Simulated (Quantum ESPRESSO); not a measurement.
# How the valence spectrum of 1T-SnO₂ bilayer changes with photon energy

1T-SnO₂ bilayer; a = 3.231 Å in the plane. A PBEsol calculation by Quantum ESPRESSO (a plane-wave cutoff of 544 eV and 12 × 12 × 1 k-points). Each shell's density of states is weighted with its atomic cross section and its angular factor (unpolarised light, analyser at 60°) and broadened (Gaussian of 0.35 eV, Lorentzian of 0.2 eV growing by 0.03 eV per eV of depth). Atoms further below the surface count less.

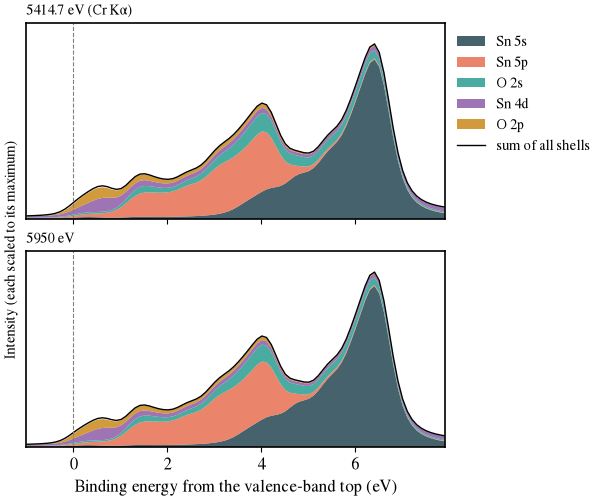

At 5414.7 eV the plotted intensity is a mix of Sn 5s (50 %), Sn 5p (27 %) and O 2s (11 %). At 5950 eV the plotted intensity is a mix of Sn 5s (52 %), Sn 5p (27 %) and O 2s (10 %). Other strong lines lie outside the plot: O 2s at 15.1 eV and Sn 4d at 19.7 eV. Measured levels of such inner shells lie deeper. Spin–orbit coupling, left out here, splits the Sn 4d line.

The levels are Kohn–Sham ones, so measured peaks can lie elsewhere, and satellites and background are missing.

Measured cost of this study's runs, whether or not they are used above (PBEsol, SnO2, 6 atoms, k-mesh 12×12×1, cutoff 544.2 eV), all on 8 MPI ranks of Arm Neoverse V2, shared host:

| program | run | wall time |
| --- | --- | --- |
| Quantum ESPRESSO's pw.x | SCF | 23 s |
| Quantum ESPRESSO's projwfc.x | projections | 0.99 s |

Each time is that of one step. Some steps read the files of earlier runs, which need not all be listed here.

[This study's Quantum ESPRESSO runs used version 7.5.]
